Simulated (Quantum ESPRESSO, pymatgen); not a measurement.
# Lattice constants of PbO₂: measured and computed

Plattnerite (PbO₂) (space group P4₂/mnm, No. 136); a = 4.958 Å and c = 3.388 Å, as measured (doi:10.1107/S0108768197001468). The cell and the atoms were relaxed at zero pressure with seven functionals in Quantum ESPRESSO.

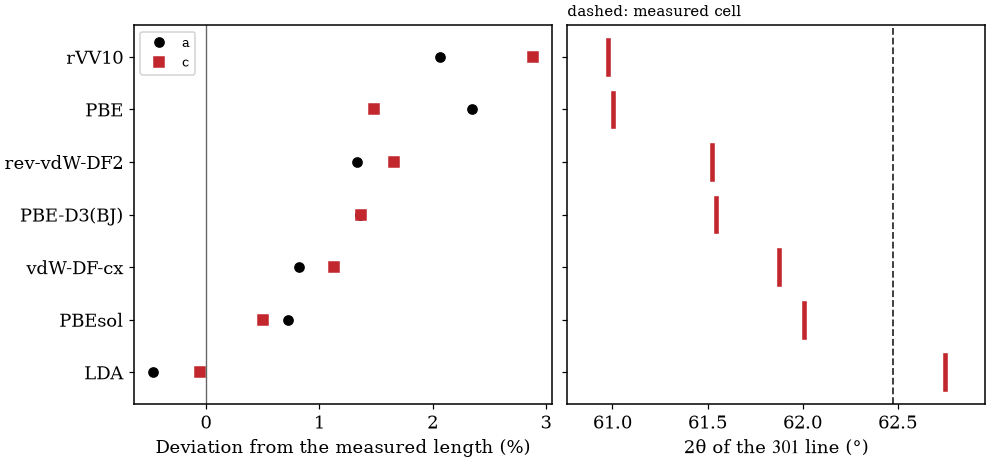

The volume deviates by −1.0 % with LDA, the smallest cell, to +7.2 % with rVV10, the largest. LDA, PBEsol and PBE follow in their usual order: LDA binds most strongly, PBE least. The dispersion correction in PBE-D3(BJ) makes the cell's volume 2.0 % smaller than with PBE alone. In a powder pattern that matters: with Cu Kα₁ radiation (1.5406 Å) the (301) line stands at 62.48° for the measured cell and between 60.98° and 62.75° for the computed ones. The computed cells leave out thermal expansion and zero-point motion, which usually make a real cell slightly larger; the temperature of the measurement isn't recorded.

| functional | a (Å) | c (Å) | volume (%) |
| --- | --- | --- | --- |
| measured | 4.958 | 3.388 |  |
| LDA | 4.935 | 3.386 | −1.0 |
| PBEsol | 4.994 | 3.405 | +2.0 |
| vdW-DF-cx | 4.998 | 3.426 | +2.8 |
| PBE-D3(BJ) | 5.025 | 3.434 | +4.1 |
| rev-vdW-DF2 | 5.024 | 3.444 | +4.4 |
| PBE | 5.074 | 3.438 | +6.3 |
| rVV10 | 5.060 | 3.486 | +7.2 |

What the underlying runs cost (PbO2), on shared hosts:

| program | run | level | atoms | k-mesh | cutoff | hardware | wall time |
| --- | --- | --- | --- | --- | --- | --- | --- |
| pymatgen | X-ray powder pattern | – | – | – | – | 4 threads of Arm Neoverse V1 | 2.6 s |
| Quantum ESPRESSO's pw.x | cell relaxation | PBE | 6 | 6×6×8 | 544.2 eV | 4 MPI ranks of Arm Neoverse V1 | 3 min |
| Quantum ESPRESSO's pw.x | cell relaxation | PBEsol | 6 | 6×6×8 | 544.2 eV | 4 MPI ranks of Arm Neoverse V1 | 2.4 min |
| Quantum ESPRESSO's pw.x | cell relaxation | LDA | 6 | 6×6×8 | 544.2 eV | 4 MPI ranks of Arm Neoverse V1 | 2.1 min |
| Quantum ESPRESSO's pw.x | cell relaxation | PBE-D3(BJ) | 6 | 6×6×8 | 544.2 eV | 4 MPI ranks of Arm Neoverse V1 | 2.8 min |
| Quantum ESPRESSO's pw.x | cell relaxation | vdW-DF-cx | 6 | 6×6×8 | 544.2 eV | 4 MPI ranks of Arm Neoverse V1 | 2.4 min |
| Quantum ESPRESSO's pw.x | cell relaxation | rVV10 | 6 | 6×6×8 | 544.2 eV | 4 MPI ranks of Arm Neoverse V1 | 2.5 min |
| Quantum ESPRESSO's pw.x | cell relaxation | rev-vdW-DF2 | 6 | 6×6×8 | 544.2 eV | 4 MPI ranks of Arm Neoverse V1 | 2.9 min |

[This study's Quantum ESPRESSO runs used version 7.5.]
